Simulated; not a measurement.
# CH7InO3Si: one molecule under many settings, part 2 of 2

Gaussian basis; the settings change from run to run. The steps go on from the part before.

### 6 B2GP-PLYP/def2-SVP

This run has multiplicity 3.

The input, in.yaml:

```yaml
crystal:
  periodic: [false, false, false]
  atoms:
    - {symbol: C, position_ang: [0.056181, -1.545428, 1.500521]}
    - {symbol: O, position_ang: [1.335904, -1.167400, 1.045541]}
    - {symbol: In, position_ang: [1.540538, 0.214160, -0.332420]}
    - {symbol: O, position_ang: [3.252276, 0.820585, -1.067834]}
    - {symbol: O, position_ang: [-0.077814, 1.094759, -1.059738]}
    - {symbol: Si, position_ang: [-1.692353, 1.031448, -0.866177]}
    - {symbol: H, position_ang: [-0.510214, -0.707507, 1.926116]}
    - {symbol: H, position_ang: [0.191074, -2.290602, 2.290373]}
    - {symbol: H, position_ang: [-0.555588, -2.000805, 0.711877]}
    - {symbol: H, position_ang: [3.114270, 1.506688, -1.727201]}
    - {symbol: H, position_ang: [-2.225281, -0.333901, -1.147378]}
    - {symbol: H, position_ang: [-2.337806, 1.991245, -1.801064]}
    - {symbol: H, position_ang: [-2.091186, 1.386758, 0.527375]}
basis:
  gaussian: {orbitals: def2-SVP}
magnetization: {spin_polarized: true, initial_magnetization: 2}
hamiltonian: {xc: {name: B2GP-PLYP}}
```

Command:

```
> dft run in.yaml --threads 2 --pin off --events-out ev --progress --plain --max-ram 32768MiB --backend cpu
```

Output, cut to the lines that bear on the results:

```text
Functional definition: B2GP-PLYP
  name "B2GP-PLYP"
  cite "Karton, Tarnopolsky, Lamère, Schatz & Martin, J. Phys. Chem. A 112, 12868 (2008) doi:10.1021/jp801805p"
  cite "Becke, Phys. Rev. A 38, 3098 (1988) doi:10.1103/PhysRevA.38.3098"
  cite "Lee, Yang & Parr, Phys. Rev. B 37, 785 (1988) doi:10.1103/PhysRevB.37.785"
[...]
1394 factors; integrals over basis functions are off by at most 1.4e-3 eV
[...]
mean field -20299.68883610 eV, -745.9998051035 hartree, gradient 9.0e-6 eV, S^2 2.011237; 6 other end points of the search recorded, 0 dependent functions left out
13 core orbitals not correlated: weight in the atoms' cores, before any rotation towards them, 1.000 or more for the frozen orbitals, at most 0.000 for the correlated occupied ones
reference -20299.68899183 eV, -745.9998108264 hartree; 24, 22 occupied and 98, 100 virtual orbitals, 1394 factors
second order -27.26574762 eV of doubles, -0.00000000 eV of singles
Total energy: -20309.50466097 eV, -746.3605300141 hartree
```

Wall time 44 s (2 threads, shared host); peak memory 0.76 GiB.

⟨S²⟩ 2.011.

### 7 r2SCANh/x2c-TZVPPall

Options: D4 dispersion.

Changes to in.yaml since step 6:

```diff
@@ -17,4 +17,4 @@
 basis:
-  gaussian: {orbitals: def2-SVP}
-magnetization: {spin_polarized: true, initial_magnetization: 2}
-hamiltonian: {xc: {name: B2GP-PLYP}}
+  gaussian: {orbitals: x2c-TZVPPall}
+hamiltonian: {xc: {name: r2SCANh}, dispersion: d4}
+output: {forces: true}
```

Launched as before.

Output, cut to the lines that bear on the results:

```text
Functional definition: r2SCANh
  name "r2SCANh"
  cite "Bursch, Neugebauer, Ehlert & Grimme, J. Chem. Phys. 156, 134105 (2022) doi:10.1063/5.0086040"
  cite "Furness, Kaplan, Ning, Perdew & Sun, J. Phys. Chem. Lett. 11, 8208 (2020) doi:10.1021/acs.jpclett.0c02405"
  cite "Furness, Kaplan, Ning, Perdew & Sun, J. Phys. Chem. Lett. 11, 9248 (2020) doi:10.1021/acs.jpclett.0c03077"
  parent r2scan
[...]
1978 factors; their error is unknown
[...]
mean field -175223.25380278 eV, -6439.3358066650 hartree, gradient 1.4e-5 eV, S^2 0.000000; 0 other end points of the search recorded, 0 dependent functions left out
[...]
reference -175223.25381827 eV, -6439.3358072342 hartree; 50, 50 occupied and 274, 274 virtual orbitals, 1978 factors
Total energy: -175223.33291176 eV, -6439.3387138662 hartree
Relativity: scalar
[...]
Atom 3 at     3.252276     0.820585    -1.067834 Å, force     0.048023     0.099862    -0.101356 eV/Å
Atom 4 at    -0.077814     1.094759    -1.059738 Å, force    -0.149005     0.022092    -0.009442 eV/Å
Atom 5 at    -1.692353     1.031448    -0.866177 Å, force     0.016925     0.001307    -0.001888 eV/Å
Atom 6 at    -0.510214    -0.707507     1.926116 Å, force     0.048396    -0.052973    -0.034380 eV/Å
Atom 7 at     0.191074    -2.290602     2.290373 Å, force    -0.006256     0.058614    -0.062095 eV/Å
Atom 8 at    -0.555588    -2.000805     0.711877 Å, force     0.052023     0.035706     0.051197 eV/Å
Atom 9 at     3.114270     1.506688    -1.727201 Å, force     0.015766    -0.080180     0.076818 eV/Å
Atom 10 at    -2.225281    -0.333901    -1.147378 Å, force     0.023076     0.078832     0.014475 eV/Å
Atom 11 at    -2.337806     1.991245    -1.801064 Å, force     0.032682    -0.058186     0.058034 eV/Å
Atom 12 at    -2.091186     1.386758     0.527375 Å, force     0.015846    -0.017791    -0.081710 eV/Å
Dipole moment:    -0.086303     0.024773    -0.023108 e Å
```

It took 32 s on 2 threads, shared host; peak memory 1.4 GiB.

Largest force 0.239 eV/Å, dipole 0.45 D.

### 8 wB97M-V/def2-mTZVPP

This run has charge +1, multiplicity 2, coordinates scaled by 1.05.

The input, in.yaml:

```yaml
crystal:
  periodic: [false, false, false]
  atoms:
    - {symbol: C, position_ang: [0.058990, -1.622699, 1.575547]}
    - {symbol: O, position_ang: [1.402699, -1.225771, 1.097818]}
    - {symbol: In, position_ang: [1.617565, 0.224868, -0.349040]}
    - {symbol: O, position_ang: [3.414890, 0.861615, -1.121226]}
    - {symbol: O, position_ang: [-0.081704, 1.149497, -1.112725]}
    - {symbol: Si, position_ang: [-1.776971, 1.083020, -0.909486]}
    - {symbol: H, position_ang: [-0.535725, -0.742882, 2.022422]}
    - {symbol: H, position_ang: [0.200627, -2.405133, 2.404892]}
    - {symbol: H, position_ang: [-0.583368, -2.100845, 0.747471]}
    - {symbol: H, position_ang: [3.269984, 1.582023, -1.813562]}
    - {symbol: H, position_ang: [-2.336545, -0.350596, -1.204747]}
    - {symbol: H, position_ang: [-2.454697, 2.090808, -1.891117]}
    - {symbol: H, position_ang: [-2.195745, 1.456095, 0.553743]}
basis:
  gaussian: {orbitals: def2-mTZVPP}
total_charge: 1
magnetization: {spin_polarized: true, initial_magnetization: 1}
hamiltonian: {xc: {name: wB97M-V}}
```

The command is unchanged.

Output, cut to the lines that bear on the results:

```text
Functional definition: wB97M-V
  name "wB97M-V"
  cite "Mardirossian & Head-Gordon, J. Chem. Phys. 144, 214110 (2016) doi:10.1063/1.4952647"
  cite "Becke, J. Chem. Phys. 107, 8554 (1997) doi:10.1063/1.475007"
  cite "Vydrov & Van Voorhis, J. Chem. Phys. 133, 244103 (2010) doi:10.1063/1.3521275"
  # Of w^i u^j: cxij and so on, Table III.
[...]
  gx(w, u) = 1 - cx + cx01*u + cx10*w
  gss(w, u) = css00 + css04*u^4 + css10*w + css20*w^2 + css43*w^4*u^3
  gos(w, u) = cos00 + cos10*w + (cos20 + cos21*u)*w^2 + (cos60 + cos61*u)*w^6
[...]
      + integral(e_c_pw_mod_opposite_spin*gos(b97_w_opposite, b97_u_opposite)) + vv10(b, c)
1685 factors; their error is unknown
501 factors; integrals over basis functions are off by at most 6.4e-6 eV
[...]
mean field -20332.91038618 eV, -747.2206745505 hartree, gradient 4.7e-6 eV, S^2 0.755583; 6 other end points of the search recorded, 0 dependent functions left out
reference -20332.91046553 eV, -747.2206774664 hartree; 36, 35 occupied and 153, 154 virtual orbitals, 1685 factors
Total energy: -20332.91046553 eV, -747.2206774664 hartree
```

It took 2.5 min on 2 threads, shared host; peak memory 1.7 GiB.

⟨S²⟩ 0.756.

### 9 PBE0/def2-TZVP

This run has charge +1, multiplicity 2, restricted open-shell orbitals.

The input, in.yaml:

```yaml
crystal:
  periodic: [false, false, false]
  atoms:
    - {symbol: C, position_ang: [0.056181, -1.545428, 1.500521]}
    - {symbol: O, position_ang: [1.335904, -1.167400, 1.045541]}
    - {symbol: In, position_ang: [1.540538, 0.214160, -0.332420]}
    - {symbol: O, position_ang: [3.252276, 0.820585, -1.067834]}
    - {symbol: O, position_ang: [-0.077814, 1.094759, -1.059738]}
    - {symbol: Si, position_ang: [-1.692353, 1.031448, -0.866177]}
    - {symbol: H, position_ang: [-0.510214, -0.707507, 1.926116]}
    - {symbol: H, position_ang: [0.191074, -2.290602, 2.290373]}
    - {symbol: H, position_ang: [-0.555588, -2.000805, 0.711877]}
    - {symbol: H, position_ang: [3.114270, 1.506688, -1.727201]}
    - {symbol: H, position_ang: [-2.225281, -0.333901, -1.147378]}
    - {symbol: H, position_ang: [-2.337806, 1.991245, -1.801064]}
    - {symbol: H, position_ang: [-2.091186, 1.386758, 0.527375]}
basis:
  gaussian: {orbitals: def2-TZVP}
total_charge: 1
magnetization: {spin_polarized: false, initial_magnetization: 1}
hamiltonian: {xc: {name: PBE0}}
```

The command is unchanged.

Output, cut to the lines that bear on the results:

```text
Functional definition: PBE0
  name "PBE0"
  cite "Adamo & Barone, J. Chem. Phys. 110, 6158 (1999) doi:10.1063/1.478522"
  cite "Perdew, Burke & Ernzerhof, Phys. Rev. Lett. 77, 3865 (1996) doi:10.1103/PhysRevLett.77.3865"
  parent pbe
[...]
1690 factors; their error is unknown
[...]
mean field -20327.51939100 eV, -747.0225591319 hartree, gradient 4.1e-6 eV, S^2 0.750000; 8 other end points of the search recorded, 0 dependent functions left out
reference -20327.51943731 eV, -747.0225608334 hartree; 36, 35 occupied and 217, 218 virtual orbitals, 1690 factors
Total energy: -20327.51943731 eV, -747.0225608334 hartree
```

Run time: 2.8 min. Hardware: 2 threads, shared host; peak memory 1.6 GiB.

### 10 wB97M-V/def2-TZVP

Changes to in.yaml since step 9:

```diff
@@ -18,4 +18,2 @@
   gaussian: {orbitals: def2-TZVP}
-total_charge: 1
-magnetization: {spin_polarized: false, initial_magnetization: 1}
-hamiltonian: {xc: {name: PBE0}}
+hamiltonian: {xc: {name: wB97M-V}}
```

The command is unchanged.

Output, cut to the lines that bear on the results:

```text
Functional definition: wB97M-V
  name "wB97M-V"
  cite "Mardirossian & Head-Gordon, J. Chem. Phys. 144, 214110 (2016) doi:10.1063/1.4952647"
  cite "Becke, J. Chem. Phys. 107, 8554 (1997) doi:10.1063/1.475007"
  cite "Vydrov & Van Voorhis, J. Chem. Phys. 133, 244103 (2010) doi:10.1063/1.3521275"
  # Of w^i u^j: cxij and so on, Table III.
[...]
  gx(w, u) = 1 - cx + cx01*u + cx10*w
  gss(w, u) = css00 + css04*u^4 + css10*w + css20*w^2 + css43*w^4*u^3
  gos(w, u) = cos00 + cos10*w + (cos20 + cos21*u)*w^2 + (cos60 + cos61*u)*w^6
[...]
      + integral(e_c_pw_mod_opposite_spin*gos(b97_w_opposite, b97_u_opposite)) + vv10(b, c)
1617 factors; their error is unknown
406 factors; integrals over basis functions are off by at most 1.3e-5 eV
[...]
mean field -20344.31404120 eV, -747.6397511427 hartree, gradient 3.5e-5 eV, S^2 0.000000; 0 other end points of the search recorded, 0 dependent functions left out
reference -20344.31412476 eV, -747.6397542134 hartree; 36, 36 occupied and 217, 217 virtual orbitals, 1617 factors
Total energy: -20344.31412476 eV, -747.6397542134 hartree
```

Wall time 24 s (2 threads, shared host); peak memory 0.82 GiB.

### 11 All runs side by side

```
               level  charge  multiplicity  geometry  functions  energy (eV)     time
   wB97/x2c-TZVPPall       1             2    shaken        324  -175223.888     78 s
    PBE0/def2-mTZVPP       0             1   relaxed        189   -20337.064     11 s
  LC-wPBE/def2-TZVPP       0             1   relaxed        314   -20343.134     19 s
   B3LYP5/def2-TZVPD       0             1   relaxed        319   -20344.179     24 s
  B2GP-PLYP/def2-SVP       0             3   relaxed        135   -20309.505     44 s
r2SCANh/x2c-TZVPPall       0             1   relaxed        324  -175223.333     32 s
 wB97M-V/def2-mTZVPP       1             2    scaled        189   -20332.910  2.5 min
      PBE0/def2-TZVP       1             2   relaxed        253   -20327.519  2.8 min
   wB97M-V/def2-TZVP       0             1   relaxed        253   -20344.314     24 s
```

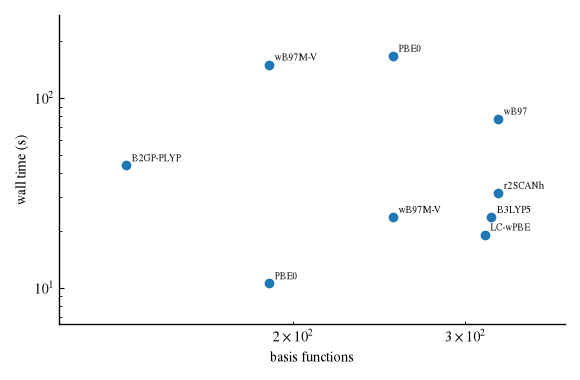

Wall time against the number of basis functions (shared host).

### 12 Outcome

What follows sums up all 2 parts.

```
                                         quantity                    value
                                             runs                        9
                                         quickest   PBE0/def2-mTZVPP, 11 s
                                          slowest  PBE0/def2-TZVP, 2.8 min
spread of total energies, same state and geometry              154886.3 eV
                  dipole, same state and geometry           0.45 to 0.71 D
```

**Reading.** Run time spans a factor of 16, from PBE0/def2-mTZVPP to PBE0/def2-TZVP. The jobs differ in tasks and options as well as level. Total energies at one charge and spin differ by 154886 eV between levels, so only differences within one level mean anything. Some of these runs are scalar-relativistic and others not, which shifts the totals of all-electron atoms past neon by eV; core potentials, where a basis has them, take the core out of the total altogether. At the PBE0-D4/def2-TZVP geometry and in the same state, runs without warnings or point charges leave forces up to 0.45 eV/Å (B3LYP5/def2-TZVPD). At that geometry and state the dipole changes by 60 % between the lowest and highest value.
